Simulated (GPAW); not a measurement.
# TiSe2: optical spectrum from first principles

Aim: the dielectric function of TiSe2, and the optical constants that follow from it. The cell comes from an older database entry, whose edges can differ from later determinations, mostly by under a per cent.

Main program and level: GPAW 26.7.0; DFT, PBE, plane-wave PAW (GPAW data sets), scalar-relativistic, RPA, optical limit.

### Step 1. The structure

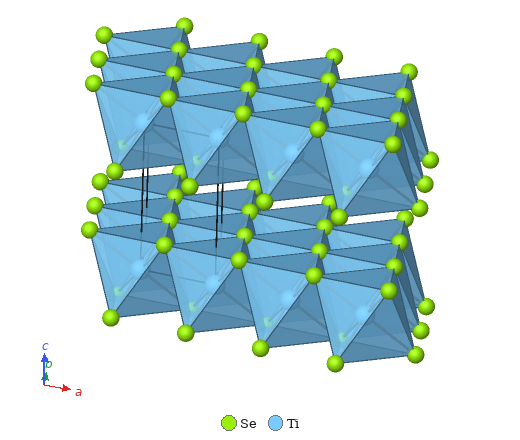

Start, viewed slightly off an axis; selenium green, titanium blue. 3×2×1 cells are drawn. Some periodic images of atoms are drawn too.

As a file:

```cif
data_structure
_symmetry_space_group_name_H-M 'P-3m1'
_symmetry_Int_Tables_number 164
_cell_length_a 3.5360
_cell_length_b 3.5360
_cell_length_c 6.0040
_cell_angle_alpha 90.000
_cell_angle_beta 90.000
_cell_angle_gamma 120.000
_cell_volume 65.01
loop_
_atom_site_label
_atom_site_type_symbol
_atom_site_symmetry_multiplicity
_atom_site_Wyckoff_symbol
_atom_site_fract_x
_atom_site_fract_y
_atom_site_fract_z
_atom_site_occupancy
Se1 Se 2 d 0.66667 0.33333 0.74480 1
Ti1 Ti 1 a 0.00000 0.00000 0.00000 1
```

### Step 2. Ground state

The self-consistent density comes first; it also tells whether there is a gap, which decides the occupations and the need for a Drude term.

This step: DFT, PBE, plane-wave PAW (GPAW data sets), scalar-relativistic, ground state (GPAW 26.7.0).

File gs.py:

```python
from ase import Atoms
from ase.dft.bandgap import bandgap
from gpaw import GPAW, PW, FermiDirac

atoms = Atoms(['Se', 'Se', 'Ti'],
              cell=[[3.536000000010, 0.000000000000, 0.000000000000],
                    [-1.768000000005, 3.062265827791, 0.000000000000],
                    [0.000000000000, 0.000000000000, 6.004000000000]],
              scaled_positions=[[0.666666666667, 0.333333333333, 0.744800000000],
                                [0.333333333333, 0.666666666667, 0.255200000000],
                                [0.000000000000, 0.000000000000, 0.000000000000]],
              pbc=[True, True, True])
atoms.calc = GPAW(mode=PW(500), xc='PBE', kpts={'size': (7, 7, 4), 'gamma': True},
                  occupations=FermiDirac(0.05), maxiter=150, txt='gs.txt')
print('energy (eV)', atoms.get_potential_energy())
print('Fermi level (eV)', atoms.calc.get_fermi_level())
print('valence electrons', atoms.calc.get_number_of_electrons())
print('gap (eV)', bandgap(atoms.calc, output=None)[0])
print('direct gap (eV)', bandgap(atoms.calc, direct=True, output=None)[0])
atoms.calc.write('gs.gpw')
```

Launch:

```sh
OMP_NUM_THREADS=1 python gs.py
```

Numbers of over 12 decimals in the logs are rounded to 6 here.

The log of the run:

```text
__  _  _
 | _ |_)|_||  |
 |__||  | ||/\| - 26.7.0

Versions:
  Python: 3.12.14
  ASE:    3.29.0
  Numpy:  2.5.5
  Scipy:  1.18.1
  Libxc:  7.0.0

Input parameters:
  mode=PW(ecut=500.0),
  kpts=MonkhorstPack(size=(7, 7, 4), gamma=True),
  maxiter=150,
  occupations=Occupations(name='fermi-dirac', width=0.05, fixmagmom=False),
  xc=XC(name='PBE')

Diagonalizing LCAO Hamiltonian
Converting LCAO to pw mode

            Se

         Se

       Ti

Atoms  # Å, Bohr magnetons
|   | symbol |         x |        y |        z |    initial magnetic moments |
| 0 |     Se |  1.768000 | 1.020755 | 4.471779 | ( 0.0000,  0.0000,  0.0000) |
| 1 |     Se | -0.000000 | 2.041511 | 1.532221 | ( 0.0000,  0.0000,  0.0000) |
| 2 |     Ti |  0.000000 | 0.000000 | 0.000000 | ( 0.0000,  0.0000,  0.0000) |

Unit cell  # Å
| periodic |         x |        y |        z |  lengths |     angles |
|      yes |  3.536000 | 0.000000 | 0.000000 | 3.536000 |  90.000000 |
|      yes | -1.768000 | 3.062266 | 0.000000 | 3.536000 |  90.000000 |
|      yes |  0.000000 | 0.000000 | 6.004000 | 6.004000 | 120.000000 |

Number of symmetries: 12
Symmetry operations  # r_c * U_cc + t_c -> r_c
|    | kind |            matrix            |
|  0 |  σ   |  1, 1, 0,  0,-1, 0,  0, 0, 1 |
|  1 |  S6  |  1, 1, 0, -1, 0, 0,  0, 0,-1 |
|  2 |  E   |  1, 0, 0,  0, 1, 0,  0, 0, 1 |
|  3 |  C2  |  1, 0, 0, -1,-1, 0,  0, 0,-1 |
|  4 |  C2  |  0, 1, 0,  1, 0, 0,  0, 0,-1 |
|  5 |  C3  |  0, 1, 0, -1,-1, 0,  0, 0, 1 |
|  6 |  S6  |  0,-1, 0,  1, 1, 0,  0, 0,-1 |
|  7 |  σ   |  0,-1, 0, -1, 0, 0,  0, 0, 1 |
|  8 |  σ   | -1, 0, 0,  1, 1, 0,  0, 0, 1 |
|  9 |  i   | -1, 0, 0,  0,-1, 0,  0, 0,-1 |
| 10 |  C3  | -1,-1, 0,  1, 0, 0,  0, 0, 1 |
| 11 |  C2  | -1,-1, 0,  0, 1, 0,  0, 0,-1 |

BZ-sampling:
  Number of BZ points: 196
  Number of IBZ points: 28

  Monkhorst-Pack size: [7, 7, 4]
  Monkhorst-Pack shift: [0.0, 0.0, 0.125]

K-points  # in reciprocal-cell coordinates
|     |                                coordinates |     weight |
|   0 | (  0.00000000,   0.00000000,   0.00000000) | 0.00510204 |
|   1 | (  0.00000000,   0.00000000,   0.25000000) | 0.01020408 |
|   2 | (  0.00000000,   0.00000000,   0.50000000) | 0.00510204 |
|   3 | (  0.14285714,   0.00000000,  -0.25000000) | 0.03061224 |
|   4 | (  0.14285714,   0.00000000,   0.00000000) | 0.03061224 |
|   5 | (  0.14285714,   0.00000000,   0.25000000) | 0.03061224 |
|   6 | (  0.14285714,   0.00000000,   0.50000000) | 0.03061224 |
|   7 | (  0.28571429,  -0.14285714,   0.00000000) | 0.03061224 |
|   8 | (  0.28571429,  -0.14285714,   0.25000000) | 0.06122449 |
|   9 | (  0.28571429,  -0.14285714,   0.50000000) | 0.03061224 |
| ... |                                            |            |
|  27 | (  0.42857143,   0.42857143,   0.50000000) | 0.03061224 |

Plane wave coefficients: 1672
Cutoff: 500.0 eV

Spin-components: 1 (collinear spins)
Bands:           19
Projectors:      16
Spin-degeneracy: 2
Datatype:        complex128

Parallelization:
  kpt:    1
  domain: 1
  band:   1

Density:
  Valence electrons: 24.0
  Components: 1
  Grid points: [20 20 32]
  Charge: 0.0  # |e|

Potential:
  Grid points: [20 20 32]

species:
  Se:
    name:    Selenium
    id:
    Z:       34.0
    valence: 6
    core:    28
    charge:  0.0  # [|e|]
    compensation charges:
      type: gauss
      rc: 0.27  # [Å]
      lmax: 2
    cutoffs:
      filter: 1.77  # [Å]
      core: 2.67  # [Å]
    projectors
    | kind |    occ | energy [eV] | rcut [Å] |
    |   4s |  2.000 |     -17.277 |    0.847 |
    |   4p |  4.000 |      -6.512 |    1.005 |
    |    s |        |       9.935 |    0.847 |
    |    p |        |      20.699 |    1.005 |
    |    d |        |       0.000 |    0.847 |

    Using partial waves for Se as LCAO basis

  Ti:
    name:    Titanium
    id:
    Z:       22.0
    valence: 12
    core:    10
    charge:  0.0  # [|e|]
    compensation charges:
      type: gauss
      rc: 0.38  # [Å]
      lmax: 2
    cutoffs:
      filter: 2.23  # [Å]
      core: 1.02  # [Å]
    projectors
    | kind |    occ | energy [eV] | rcut [Å] |
    |   3s |  2.000 |     -62.623 |    1.270 |
    |   4s |  2.000 |      -4.466 |    1.270 |
    |   3p |  6.000 |     -38.862 |    1.058 |
    |   4p |  0.000 |      -1.466 |    1.058 |
    |   3d |  2.000 |      -4.258 |    1.058 |
    |    d |        |      22.953 |    1.058 |

    Using partial waves for Ti as LCAO basis

Reference energy: -155431.078543  # eV

eigensolver:
  PPCG
  Converge bands: occupied
  niter=2

density mixing:
  MSR1-Mixer
  Pratt-step length: 0.05
  Maximum mixing coefficient: 0.75
  Old densities: 10
  SVD Regularization: 0.005
  Good broyden scale: 1.0
  Trust region scale: 1.0
  Backstep threshold: 4.0
  History deletion threshold: 6.0
  Fourier metric: weight=20.0, sigma=0.015

occupation numbers:
  Fermi-Dirac:
    width: 0.0500  # eV

poisson solver:
  ecut: 4000.0  # eV

xc functional:
  name: PBE with 2 nearest neighbor stencil

convergence criteria:
- Maximum [total energy] change in last 3 cyles: 0.0005 eV / valence electron
- Maximum integral of absolute [dens]ity change: 0.0001 electrons / valence electron
- Maximum integral of absolute [eigenst]ate change: 4e-08 eV^2 / valence electron
maximum number of iterations: 150

SCF iterations
|iter     |      energy | eigst |  dens |
|iter:   1||  -17.334321 | -0.08 |       |
|iter:   2||  -17.207410 | -2.29 | -1.14 |
|iter:   3||  -16.973162 | -1.86 | -1.21 |
|iter:   4||  -16.959204 | -2.46 | -1.48 |
|iter:   5||  -16.971171 | -2.92 | -1.82 |
|iter:   6||  -16.963317c| -3.53 | -2.03 |
|iter:   7||  -16.963293c| -4.94 | -2.97 |
|iter:   8||  -16.963291c| -6.02 | -3.46 |
|iter:   9||  -16.963292c| -7.32 | -4.18c|
|iter:  10||  -16.963292c| -7.83c| -4.89c|

Converged in 10 steps
SCF loop duration: 9.890 s (0.989 s/step)
Energy contributions relative to reference atoms: (reference = -155431.078543)

Energy contributions:
  Kinetic:          25.417895
  Coulomb:         -26.319503
  Zero:             -0.058030
  External:          0.000000
  Xc:              -15.999155
  Entropy:          -0.009000
  Spinorbit:         0.000000
  ----------------------------
  Free energy:     -16.967792
  Extrapolated:    -16.963292

dipole moment: (-5.637739, -9.764850, -19.145354)  # |e|*Ang

Fermi level: 6.362
Eigenvalues  # (at kpt = [0.000, 0.000, 0.000])
| band index |      eig [eV] | occ [0-2] |
|          0 |       -51.243 |     2.000 |
|          1 |       -27.477 |     2.000 |
|          2 |       -27.468 |     2.000 |
|          3 |       -27.468 |     2.000 |
|          4 |        -7.611 |     2.000 |
|          5 |        -6.181 |     2.000 |
|          6 |         0.995 |     2.000 |
|          7 |         4.029 |     2.000 |
|          8 |         4.029 |     2.000 |
|          9 |         6.520 |     0.081 |
|         10 |         6.806 |     0.000 |
|         11 |         6.806 |     0.000 |
|         12 |         6.812 |     0.000 |
|         13 |         6.812 |     0.000 |
|         14 |         7.003 |     0.000 |
|         15 |         9.667 |     0.000 |
|         16 |         9.667 |     0.000 |
|        ... |               |           |
|         18 |        12.189 |     0.000 |

No gap
No difference between direct/indirect transitions

--- standard output ---
energy (eV) -16.963292
Fermi level (eV) 6.361694
valence electrons 24.0
gap (eV) 0.0
direct gap (eV) 0.0
```

Elapsed: 11 s, on 1 thread of Arm Neoverse V2, shared host; peak memory 0.16 GiB.

This step gave:

- energy: -16.96 eV
- Fermi energy: 6.362 eV
- electrons: 24

There are states at the Fermi level within the smearing, so the occupations stay smeared and the carriers get a Drude term.

### Step 3. Bands for the response

The response needs many more empty bands than the density does.

This step: DFT, PBE, plane-wave PAW (GPAW data sets), scalar-relativistic, bands at fixed density (GPAW 26.7.0).

File nscf.py:

```python
from ase.dft.bandgap import bandgap
from gpaw import GPAW, FermiDirac

calc = GPAW('gs.gpw').fixed_density(kpts={'size': (10, 10, 5), 'gamma': True}, nbands=50, convergence={'bands': 44},
                                    occupations=FermiDirac(0.05), txt='nscf.txt')
print('gap (eV)', bandgap(calc, output=None)[0])
print('direct gap (eV)', bandgap(calc, direct=True, output=None)[0])
print('top band over the Fermi level (eV)', min(calc.get_eigenvalues(kpt=k)[43] for k in range(len(calc.get_ibz_k_points()))) - calc.get_fermi_level())
calc.write('full.gpw', mode='all')
```

Launch:

```sh
OMP_NUM_THREADS=1 python nscf.py
```

The log of the run:

```text
Diagonalizing LCAO Hamiltonian
Converting LCAO to pw mode
convergence criteria:
- Maximum integral of absolute [eigenst]ate change: 4e-08 eV^2 / valence electron
maximum number of iterations: 150

SCF iterations
|iter     |      energy | eigst |  dens |
|iter:   1||             | +3.48 |       |
|iter:   2||             | +2.13 |       |
|iter:   3||             | +1.17 |       |
|iter:   4||             | -0.01 |       |
|iter:   5||             | -1.00 |       |
|iter:   6||             | -1.98 |       |
|iter:   7||             | -2.80 |       |
|iter:   8||             | -3.74 |       |
|iter:   9||             | -4.56 |       |
|iter:  10||             | -5.52 |       |
|iter:  11||             | -6.33 |       |
|iter:  12||             | -7.13 |       |
|iter:  13||             | -7.70c|       |
SCF steps: 13
  __  _  _
 | _ |_)|_||  |
 |__||  | ||/\| - 26.7.0

Versions:
  Python: 3.12.14
  ASE:    3.29.0
  Numpy:  2.5.5
  Scipy:  1.18.1
  Libxc:  7.0.0

Input parameters:
  mode=PW(ecut=500.0),
  convergence={'bands': 44},
  gpts=array([20, 20, 32]),
  kpts=MonkhorstPack(size=(10, 10, 5), gamma=True),
  maxiter=150,
  nbands=50,
  occupations=Occupations(name='fermi-dirac', width=0.05, fixmagmom=False),
  parallel={},
  xc=XC(name='PBE')

--- standard output ---
gap (eV) 0.0
direct gap (eV) 0.0
top band over the Fermi level (eV) 26.139719
```

Run time: 72 s. Hardware: 1 thread; peak memory 0.25 GiB.

### Step 4. Dielectric function, RPA

Transitions between filled and empty bands, summed over the zone, give the optical response, so mesh, band count and broadening shape it.

The induced potential is part of this response.

This step: DFT, PBE, plane-wave PAW (GPAW data sets), scalar-relativistic, RPA, optical limit (GPAW 26.7.0).

File df.py:

```python
from gpaw.response.df import DielectricFunction

df = DielectricFunction('full.gpw', frequencies={'type': 'nonlinear', 'domega0': 0.03, 'omega2': 8},
                        ecut=60,
                        eta=0.2,
                        nbands=44,
                        rate=0.1,
                        txt='df.txt')
for direction in ['x', 'z']:
    df.get_dielectric_function(xc='RPA', direction=direction, filename=f'df_{direction}.csv')
```

Launch:

```sh
OMP_NUM_THREADS=1 python df.py
```

The log of the run:

```text
Using integrator: PointIntegrator
NonLinearFrequencyDescriptor(from 0.000 to 89.005 eV, 530 points)
Nonperiodic BCs:  [False False False]
Using integrator: PointIntegrator
NonLinearFrequencyDescriptor(from 0.000 to 89.005 eV, 530 points)
Nonperiodic BCs:  [False False False]
Using integrator: PointIntegrator

Calculating chi0 body with:
    Ground state adapter containing:
    Number of spins: 1
    Number of kpoints: 500
    Number of irreducible kpoints: 58
    Number of completely occupied states: 9
    Number of partially occupied states: 15

    Linear response parametrization:
    q_c: [0.0, 0.0, 0.0]
    Number of frequency points: 530
    Planewave cutoff: 60.0
    Number of bands: 44
    Number of planewaves: 67
    Broadening (eta): 0.2

Integrating chi0 body.

Symmetries of q_c:
    Direct symmetries (Uq -> q): 12
    Indirect symmetries (TUq -> q): 0
In total 12 allowed symmetries.

58 groups of equivalent kpoints. 88.4% reduction.

Integral kind: spectral function

Calculating chi0 optical extensions with:
    Ground state adapter containing:
    Number of spins: 1
    Number of kpoints: 500
    Number of irreducible kpoints: 58
    Number of completely occupied states: 9
    Number of partially occupied states: 15

    Linear response parametrization:
    Number of frequency points: 530
    Planewave cutoff: 60.0
    Number of bands: 44
    Number of planewaves: 67
    Broadening (eta): 0.2
Integrating chi0 head and wings.

Symmetries of q_c:
    Direct symmetries (Uq -> q): 12
    Indirect symmetries (TUq -> q): 0
In total 12 allowed symmetries.

58 groups of equivalent kpoints. 88.4% reduction.

Integral kind: spectral function wings

Calculating drude chi0 with:
    Number of frequency points:530
    Plasma frequency decay rate: 0.1 eV

    Ground state adapter containing:
    Number of spins: 1
    Number of kpoints: 500
    Number of irreducible kpoints: 58
    Number of completely occupied states: 9
    Number of partially occupied states: 15

Symmetries of q_c:
    Direct symmetries (Uq -> q): 12
    Indirect symmetries (TUq -> q): 0
In total 12 allowed symmetries.

58 groups of equivalent kpoints. 88.4% reduction.

Integral kind: intraband
Plasma frequency:
[[1.01-0.j 0.  +0.j 0.  +0.j]
 [0.  +0.j 1.01-0.j 0.  +0.j]
 [0.  +0.j 0.  +0.j 0.76-0.j]]
```

Elapsed: 15 s, on 1 thread; peak memory 0.34 GiB.

The Im ε has structure finer than the step of the table below, so its rows give means over 2 eV, whole bins alone (the curve runs from 0.305 to 21.9 eV). Peaks (eV: height): E ∥ x 1.1: 25.7; E ∥ z 0.8: 4.88, 1.6: 5.70, 5.2: 5.23, 8.5: 6.66.

Sum at mesh points, not converged in k. Im ε against photon energy; means over each step:

| photon energy (eV) | E ∥ x | E ∥ z |
| --- | --- | --- |
| 2 | 13.7 | 4.21 |
| 4 | 8.58 | 4.77 |
| 6 | 3.88 | 4.14 |
| 8 | 3.34 | 4.92 |
| 10 | 3.23 | 3.72 |
| 12 | 2.04 | 2.33 |
| 14 | 1.40 | 1.78 |
| 16 | 0.962 | 1.01 |
| 18 | 0.655 | 0.682 |
| 20 | 0.411 | 0.479 |

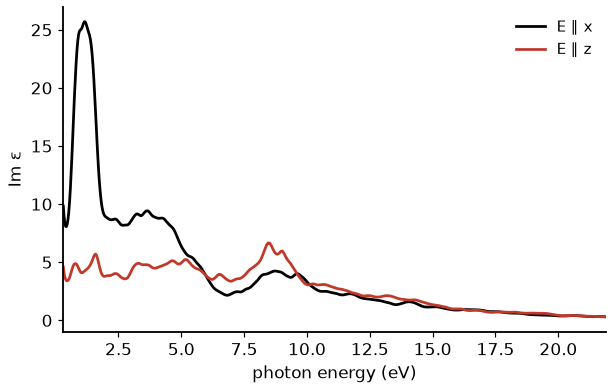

Im ε, plotted against photon energy.

Values under 1 per cm are given as 1; sum at mesh points, not converged in k. The absorption coefficient by photon energy:

| photon energy (eV) | E ∥ x (1/cm) | E ∥ z (1/cm) |
| --- | --- | --- |
| 1.99 | 3.7e5 | 1.5e5 |
| 3.98 | 7.7e5 | 3.9e5 |
| 6.02 | 1.0e6 | 6.4e5 |
| 8.03 | 8.3e5 | 9.3e5 |
| 10.03 | 1.5e6 | 1.4e6 |
| 12.02 | 1.4e6 | 1.4e6 |
| 14.04 | 1.4e6 | 1.5e6 |
| 16.03 | 1.2e6 | 1.4e6 |
| 18.05 | 1.1e6 | 1.1e6 |
| 20.06 | 7.2e5 | 9.0e5 |

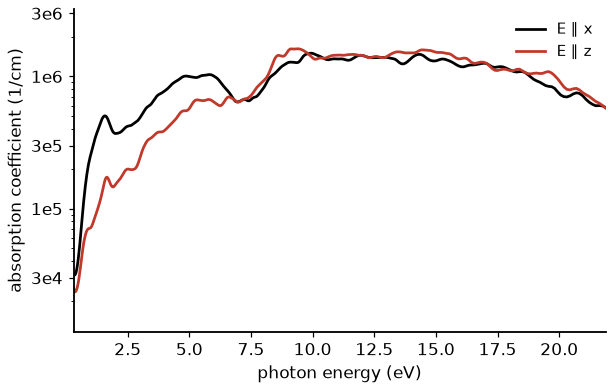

Absorption coefficient against photon energy.

The Im ε, E ∥ x has structure finer than the step of the table below, so its rows give means over 2 eV, whole bins alone (the curve runs from 0.305 to 21.9 eV). Peaks (eV: height): without local fields 1.1: 26.5; with local fields 1.1: 25.7.

Sum at mesh points, not converged in k. The Im ε, E ∥ x by photon energy; means over each step:

| photon energy (eV) | without local fields | with local fields |
| --- | --- | --- |
| 2 | 13.9 | 13.7 |
| 4 | 9.10 | 8.58 |
| 6 | 3.89 | 3.88 |
| 8 | 3.78 | 3.34 |
| 10 | 4.15 | 3.23 |
| 12 | 2.61 | 2.04 |
| 14 | 1.56 | 1.40 |
| 16 | 0.764 | 0.962 |
| 18 | 0.410 | 0.655 |
| 20 | 0.271 | 0.411 |

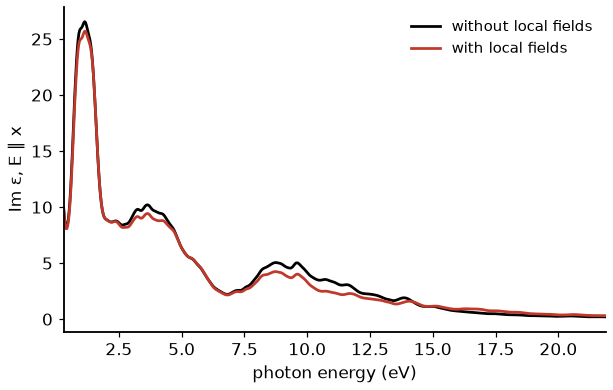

Im ε, E ∥ x against photon energy.

The loss function −Im 1/ε at q → 0 has structure finer than the step of the table below, so its rows give means over 1 eV, whole bins alone (the curve runs from 0.305 to 21.9 eV). Peaks (eV: height): E ∥ x 19.9: 2.40; E ∥ z 20.2: 2.46.

Sum at mesh points, not converged in k. The loss function −Im 1/ε at q → 0 by energy loss; means over each step:

| energy loss (eV) | E ∥ x | E ∥ z |
| --- | --- | --- |
| 1 | 0.0259 | 0.0488 |
| 2 | 0.0900 | 0.0799 |
| 3 | 0.0947 | 0.0832 |
| 4 | 0.108 | 0.110 |
| 5 | 0.151 | 0.140 |
| 6 | 0.254 | 0.185 |
| 7 | 0.388 | 0.178 |
| 8 | 0.244 | 0.143 |
| 9 | 0.246 | 0.177 |
| 10 | 0.293 | 0.291 |
| 11 | 0.406 | 0.341 |
| 12 | 0.455 | 0.424 |
| 13 | 0.571 | 0.474 |
| 14 | 0.645 | 0.524 |
| 15 | 0.798 | 0.628 |
| 16 | 1.03 | 0.891 |
| 17 | 1.16 | 1.21 |
| 18 | 1.49 | 1.42 |
| 19 | 2.03 | 1.63 |
| 20 | 2.22 | 2.16 |
| 21 | 2.04 | 2.28 |

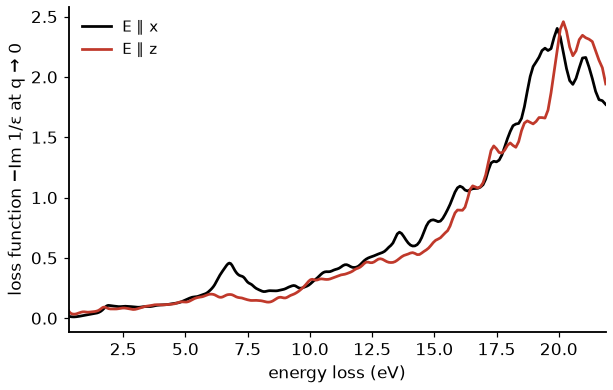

Loss function −Im 1/ε at q → 0 against energy loss.

The reflectivity at normal incidence has structure finer than the step of the table below, so its rows give means over 1 eV, whole bins alone (the curve runs from 0.305 to 21.9 eV). Peaks (eV: height): E ∥ x 1.5: 54.3, 4.8: 40.5, 10.0: 32.7, 14.5: 28.8; E ∥ z 0.7: 29.4, 9.5: 35.5, 15.6: 30.8, 19.8: 21.3.

Sum at mesh points, not converged in k. The reflectivity at normal incidence by photon energy; means over each step:

| photon energy (eV) | E ∥ x (%) | E ∥ z (%) |
| --- | --- | --- |
| 1 | 52.3 | 27.6 |
| 2 | 40.1 | 23.5 |
| 3 | 33.8 | 23.2 |
| 4 | 37.3 | 23.1 |
| 5 | 39.0 | 23.8 |
| 6 | 35.6 | 20.1 |
| 7 | 17.2 | 18.4 |
| 8 | 18.3 | 24.0 |
| 9 | 25.8 | 33.1 |
| 10 | 30.9 | 30.3 |
| 11 | 27.2 | 27.3 |
| 12 | 27.2 | 26.4 |
| 13 | 26.8 | 24.3 |
| 14 | 24.1 | 26.4 |
| 15 | 25.9 | 29.6 |
| 16 | 23.0 | 28.4 |
| 17 | 22.3 | 24.5 |
| 18 | 22.1 | 19.9 |
| 19 | 20.4 | 18.4 |
| 20 | 14.8 | 19.0 |
| 21 | 11.6 | 14.0 |

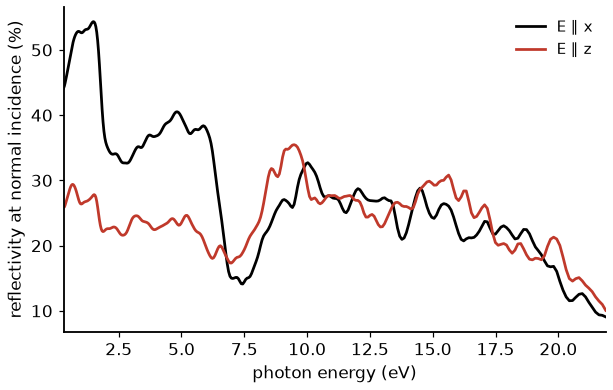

Reflectivity at normal incidence against photon energy.

From ε follow the optical constants at some laser and lamp lines:

| wavelength (nm) | n x | k x | R (%) x | 1/α x | n z | k z | R (%) z | 1/α z |
| --- | --- | --- | --- | --- | --- | --- | --- | --- |
| 1550 | 5.55 | 1.942 | 52.4 | 63 nm | 3.06 | 0.796 | 28.5 | 155 nm |
| 800 | 3.06 | 3.190 | 54.1 | 20 nm | 2.83 | 0.995 | 27.7 | 64 nm |
| 532 | 2.59 | 1.679 | 34.1 | 25 nm | 2.55 | 0.785 | 22.8 | 54 nm |
| 450 | 2.59 | 1.579 | 32.7 | 23 nm | 2.51 | 0.711 | 21.7 | 50 nm |
| 405 | 2.67 | 1.635 | 33.9 | 20 nm | 2.62 | 0.851 | 24.3 | 38 nm |
| 308 | 2.30 | 1.918 | 36.8 | 13 nm | 2.34 | 0.966 | 22.6 | 25 nm |
| 248 | 1.62 | 1.969 | 39.7 | 10 nm | 2.19 | 1.128 | 23.5 | 18 nm |

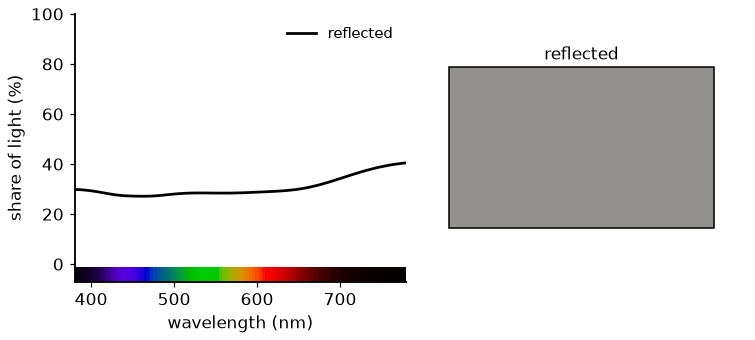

Light reflected across the visible range, with the colour that it makes of daylight (sRGB).

A polished face would reflect 28 % of daylight and look grey (CIE x = 0.318, y = 0.333 under D65).

### Step 5. Summary of results

What this shows: At this level (PBE, RPA) TiSe2 is a metal. The mesh is too coarse to trust the carriers' weight, the reflectivity or the colour to better than tens of per cent. A polished face would reflect 28 % of daylight and look grey (CIE x = 0.318, y = 0.333 under D65). The carriers' damping of 0.1 eV is typed, not computed; it shapes the response at the lowest energies. The run has no spin polarisation; magnetic order or correlation, untested here, could change the spectrum. In this version of GPAW the matrix elements of the optical limit are incomplete, which can lower ε − 1 by up to a tenth where first-row anions or d states rule, and shift it by more in d metals. GPAW's carrier term has the form −ωp²/(ω + i·rate)², which damps like twice the rate and fails at low energy, so the curves leave the lowest energies out. The sum runs over mesh points 0.21 Å⁻¹ apart with no interpolation, so peaks are partly noise of the mesh, and the Drude plasma energy, a sum over the Fermi surface, isn't converged.

[Machine, clock and banner lines and Python warnings are left out of the logs.]

[Logs are printed without paths, hosts, clocks, repeated set-up lines and the standing remarks that a program may print on its own settings, such as how far it seeks lower states.]

[Hosts, paths, dates, database ids (printed as entryN), source tags and the programs' standing remarks are cut or masked in the printed files.]
